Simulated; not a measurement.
# AlH₂LiO (SMILES [Li][O][AlH2]): one structure at several levels

A test off equilibrium: a structure displaced at random from a GFN2-xTB minimum is computed at several levels, and each is set against CCSD(T).

Computed with an electronic-structure code, Gaussian basis. Level: single points in def2-TZVPP.

Cores are frozen in the correlated methods. The outer core shell of Li, Na, Mg and K is correlated.

## Step 1: Starting geometry

SMILES `[Li][O][AlH2]`, 5 atoms, charge 0, spin multiplicity 1.

Atoms are counted from 1 here; the program's logs count them from 0.

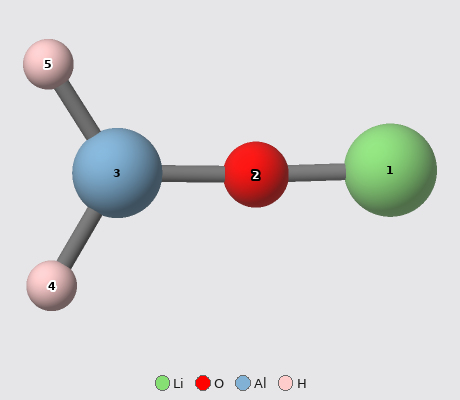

As it starts; lithium green, oxygen red, aluminium light blue, hydrogen pink; atoms are numbered from 1 in the order of the file.

As a file:

```xyz
5
charge 0, multiplicity 1
Li   -1.43300   -0.28390    2.15510
O    -0.56930   -0.12350    0.80920
Al    0.36390    0.08960   -0.53860
H     0.24210   -0.90370   -1.72090
H     1.36500    1.23660   -0.69240
```

## Step 2: CCSD(T)/def2-TZVPP

File run/in.yaml:

```yaml
crystal:
  periodic: [false, false, false]
  atoms:
    - {symbol: Li, position_ang: [-1.433000, -0.283900, 2.155100]}
    - {symbol: O, position_ang: [-0.569300, -0.123500, 0.809200]}
    - {symbol: Al, position_ang: [0.363900, 0.089600, -0.538600]}
    - {symbol: H, position_ang: [0.242100, -0.903700, -1.720900]}
    - {symbol: H, position_ang: [1.365000, 1.236600, -0.692400]}
basis:
  gaussian: {orbitals: def2-TZVPP}
correlation: {method: ccsd_t}
output: {forces: true}
```

No record of the launch command was kept for these runs.

The log of the run, cut to the lines that bear on the results:

```text
Functional definition: HF
  name "HF"
  cite "Fock, Z. Phys. 61, 126 (1930) doi:10.1007/BF01340294"
  parent pbe
[...]
749 factors; integrals over basis functions are off by at most 1.6e-3 eV
[...]
mean field -8857.62231072 eV, -325.5116160069 hartree, gradient 1.6e-6 eV, S^2 0.000000; 0 other end points of the search recorded, 0 dependent functions left out
6 core orbitals not correlated: weight in the atoms' cores, before any rotation towards them, 1.000 or more for the frozen orbitals, at most 0.000 for the correlated occupied ones
reference -8857.62231072 eV, -325.5116160069 hartree; 7, 7 occupied and 107, 107 virtual orbitals, 749 factors
second order -10.10254280 eV of doubles, -0.00000000 eV of singles
cycle   1  -10.16050219 eV  change   -5.8e-2 eV  update   9.0e-2
[...]
cycle  11  -10.53007828 eV  change    9.5e-6 eV  update   4.5e-6
perturbative correction -0.32887103 eV, -0.0120857874 hartree
[...]
Total energy: -8868.48126003 eV, -325.9106750337 hartree
Atom 0 at    -1.433000    -0.283900     2.155100 Å, force    -0.265519    -0.055948     0.397279 eV/Å
Atom 1 at    -0.569300    -0.123500     0.809200 Å, force    -0.032012     0.059266     0.139768 eV/Å
Atom 2 at     0.363900     0.089600    -0.538600 Å, force    -0.292188    -0.323730     0.052276 eV/Å
Atom 3 at     0.242100    -0.903700    -1.720900 Å, force    -0.019481    -0.407966    -0.538993 eV/Å
Atom 4 at     1.365000     1.236600    -0.692400 Å, force     0.609200     0.728379    -0.050330 eV/Å
Dipole moment:    -0.760676    -0.125660     1.200901 e Å
```

It took 10 s on 4 threads, shared host; peak memory 0.89 GiB.

## Step 3: PBE0-D4/def2-TZVPP

Edit run/in.yaml of step 2 so:

```diff
@@ -10,3 +10,3 @@
   gaussian: {orbitals: def2-TZVPP}
-correlation: {method: ccsd_t}
-output: {forces: true}
+hamiltonian: {xc: pbe0, dispersion: d4}
+output: {forces: true, orbitals: {seedname: orbitals}}
```

The log of the run, cut to the lines that bear on the results:

```text
Functional definition: PBE0
  name "PBE0"
  cite "Adamo & Barone, J. Chem. Phys. 110, 6158 (1999) doi:10.1063/1.478522"
  cite "Perdew, Burke & Ernzerhof, Phys. Rev. Lett. 77, 3865 (1996) doi:10.1103/PhysRevLett.77.3865"
[... 1 set-up line as earlier in the session ...]
[...]
714 factors; their error is unknown
[...]
mean field -8878.26810424 eV, -326.2703349247 hartree, gradient 4.6e-5 eV, S^2 0.000000; 0 other end points of the search recorded, 0 dependent functions left out
[...]
reference -8878.26814048 eV, -326.2703362562 hartree; 13, 13 occupied and 107, 107 virtual orbitals, 714 factors
Total energy: -8878.32234467 eV, -326.2723282235 hartree
Atom 0 at    -1.433000    -0.283900     2.155100 Å, force    -0.149274    -0.034309     0.216002 eV/Å
Atom 1 at    -0.569300    -0.123500     0.809200 Å, force    -0.007693     0.068435     0.116507 eV/Å
Atom 2 at     0.363900     0.089600    -0.538600 Å, force    -0.434267    -0.354168     0.259810 eV/Å
Atom 3 at     0.242100    -0.903700    -1.720900 Å, force    -0.037185    -0.442556    -0.556306 eV/Å
Atom 4 at     1.365000     1.236600    -0.692400 Å, force     0.628419     0.762598    -0.036014 eV/Å
Dipole moment:    -0.745086    -0.122808     1.177056 e Å
```

It took 0.7 s on 4 threads, shared host; peak memory 0.2 GiB.

## Step 4: wB97M-V/def2-TZVPP

Edit run/in.yaml of step 3 so:

```diff
@@ -10,3 +10,3 @@
   gaussian: {orbitals: def2-TZVPP}
-hamiltonian: {xc: pbe0, dispersion: d4}
-output: {forces: true, orbitals: {seedname: orbitals}}
+hamiltonian: {xc: {name: wB97M-V}}
+output: {forces: true}
```

The log in run was not kept; the run's report gives a total energy of -8882.973049 eV.

Wall time 2.1 s (4 threads, shared host); peak memory 0.26 GiB.

## Step 5: r2SCAN-D4/def2-TZVPP

Edit run/in.yaml of step 4 so:

```diff
@@ -10,3 +10,3 @@
   gaussian: {orbitals: def2-TZVPP}
-hamiltonian: {xc: {name: wB97M-V}}
+hamiltonian: {xc: r2scan, dispersion: d4}
 output: {forces: true}
```

The log in run was not kept; the run's report gives a total energy of -8882.382932 eV.

Wall time 1.1 s (4 threads, shared host); peak memory 0.16 GiB.

## Step 6: PBE-D4/def2-TZVPP

Edit run/in.yaml of step 5 so:

```diff
@@ -10,3 +10,3 @@
   gaussian: {orbitals: def2-TZVPP}
-hamiltonian: {xc: r2scan, dispersion: d4}
+hamiltonian: {xc: pbe, dispersion: d4}
 output: {forces: true}
```

The log in run was not kept; the run's report gives a total energy of -8877.619845 eV.

Run time: 0.6 s. Hardware: 4 threads, shared host; peak memory 0.14 GiB.

## Step 7: CAM-B3LYP-D4/def2-TZVPP

Edit run/in.yaml of step 6 so:

```diff
@@ -10,3 +10,3 @@
   gaussian: {orbitals: def2-TZVPP}
-hamiltonian: {xc: pbe, dispersion: d4}
+hamiltonian: {xc: {name: CAM-B3LYP}, dispersion: d4}
 output: {forces: true}
```

The log in run was not kept; the run's report gives a total energy of -8883.669892 eV.

It took 0.85 s on 4 threads, shared host; peak memory 0.2 GiB.

## Step 8: SPW92/def2-TZVPP

Edit run/in.yaml of step 7 so:

```diff
@@ -10,3 +10,3 @@
   gaussian: {orbitals: def2-TZVPP}
-hamiltonian: {xc: {name: CAM-B3LYP}, dispersion: d4}
+hamiltonian: {xc: lda}
 output: {forces: true}
```

The log in run was not kept; the run's report gives a total energy of -8836.785433 eV.

It took 0.4 s on 4 threads, shared host; peak memory 0.13 GiB.

## Step 9: Comparison

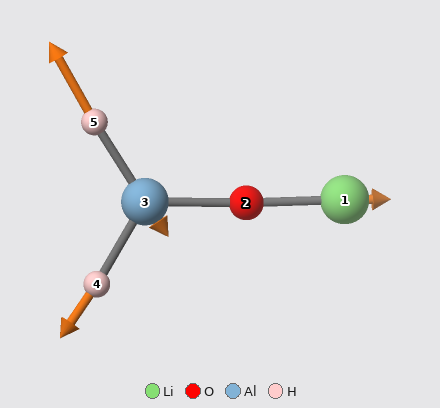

Forces at CCSD(T); the longest arrow is 0.95 eV/Å.

```csv
method,RMS force component (eV/Å),RMS error against CCSD(T) (eV/Å),angle to CCSD(T) forces (°),dipole (D)
CCSD(T),0.347,reference,reference,6.85
PBE0-D4,0.361,0.088,14.1,6.72
wB97M-V,0.303,0.051,4.5,6.70
r2SCAN-D4,0.358,0.050,8.0,6.85
PBE-D4,0.402,0.122,16.7,6.68
CAM-B3LYP-D4,0.307,0.102,16.4,6.63
SPW92,0.381,0.117,17.6,6.64
```

Energy less the free neutral atoms in their ground states at the same level (atoms from separate runs):

Differences are taken before rounding.

```csv
method,rung,energy less atoms (kcal/mol),from CCSD(T) (kcal/mol)
SPW92,LDA,-386.8,-47.9
PBE-D4,GGA,-343.9,-5.1
r2SCAN-D4,meta-GGA,-347.0,-8.1
PBE0-D4,hybrid,-336.1,+2.7
CAM-B3LYP-D4,range-separated hybrid,-350.6,-11.7
wB97M-V,range-separated hybrid,-350.4,-11.6
Hartree-Fock,wavefunction,-244.3,+94.5
MP2,wavefunction,-346.6,-7.8
CCSD,wavefunction,-333.8,+5.1
CCSD(T),wavefunction,-338.8,0
```

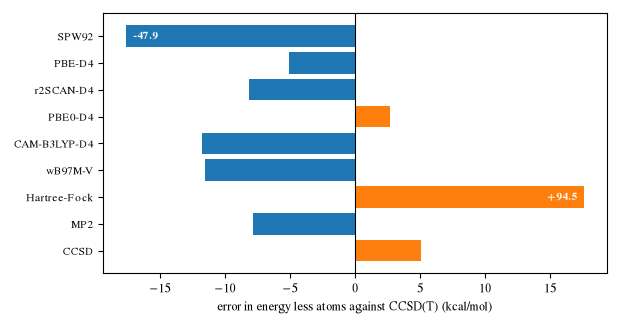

Error of each method against CCSD(T). Bars with a number in them are cut short.

What each level took, beside its miss in the forces (shared host):

```csv
method,time,RMS force error (eV/Å)
CCSD(T),10 s,0
PBE0-D4,0.7 s,0.088
wB97M-V,2.1 s,0.051
r2SCAN-D4,1.1 s,0.050
PBE-D4,0.6 s,0.122
CAM-B3LYP-D4,0.85 s,0.102
SPW92,0.4 s,0.117
```

## Step 10: Results

```
                                  quantity                                                                                              value
energy less free atoms, CCSD(T)/def2-TZVPP                                                                                    -338.8 kcal/mol
                       RMS force component                                                               0.303 to 0.402 eV/Å over the methods
                           RMS force error  PBE0-D4 0.088, wB97M-V 0.051, r2SCAN-D4 0.050, PBE-D4 0.122, CAM-B3LYP-D4 0.102, SPW92 0.117 eV/Å
                    HOMO and LUMO, PBE0-D4                                                                                 -6.43 and -1.08 eV
                             T1 diagnostic                                                                                              0.015
```

What this shows: Against CCSD(T) the functionals' energies less atoms differ by -47.9 to +2.7 kcal/mol, PBE-D4 by -5.1 kcal/mol. A larger basis would deepen the CCSD(T) value, while the functionals are nearly converged already, so the order here is not reliable. The forces of r2SCAN-D4 come nearest to CCSD(T), those of PBE-D4 are farthest. Frozen-core CCSD(T) forces in triple zeta carry basis errors of their own, and this is one geometry, so small gaps rank nothing.
